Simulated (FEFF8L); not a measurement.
# EXAFS of EuZn₂As₂ at the As K edge

EuZn₂As₂ in the trigonal space group P3̄m1, a = 4.207 Å and c = 7.088 Å. The EXAFS of the As atoms was computed with FEFF from the structure: scattering paths within 5.2 Å, amplitude factor 0.9. Left: the oscillations, weighted by k². Right: the size of their Fourier transform over k from 3 to 14.5 1/Å. Ticks at the foot mark the neighbours' distances.

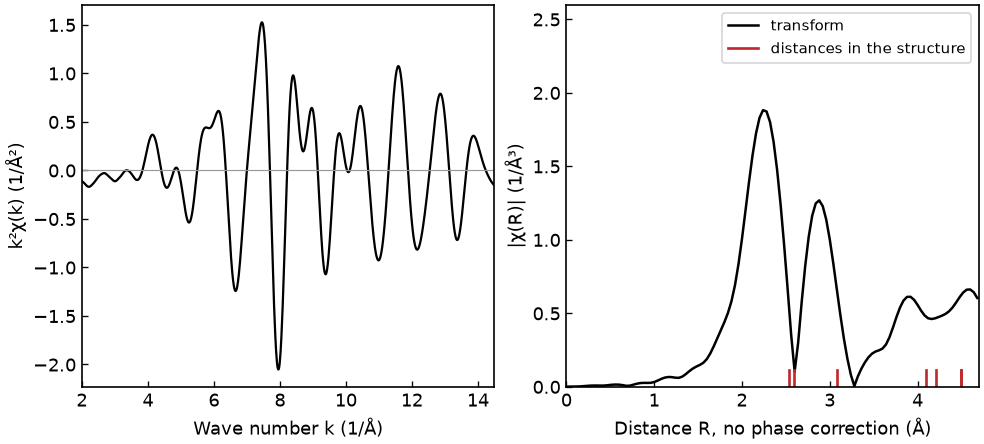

The transform's highest peak stands at 2.25 Å, 0.29 Å short of the nearest shell (three Zn at 2.53 Å and one Zn at 2.59 Å): without a phase correction peaks appear at too small a distance. Farther out follow three Eu at 3.08 Å, three As at 4.10 Å and six As at 4.21 Å. Thermal motion is put in for 77 K by a Debye model, whose Debye temperature of 220 K is assumed. As all pairs share one Debye temperature, stiff bonds come out too soft and soft ones too stiff. The cell comes from a calculation, not from diffraction.

Run time: 6.9 s on 1 thread of Arm Neoverse V2, shared host (FEFF8L, EXAFS paths, EuZn2As2, core hole full).
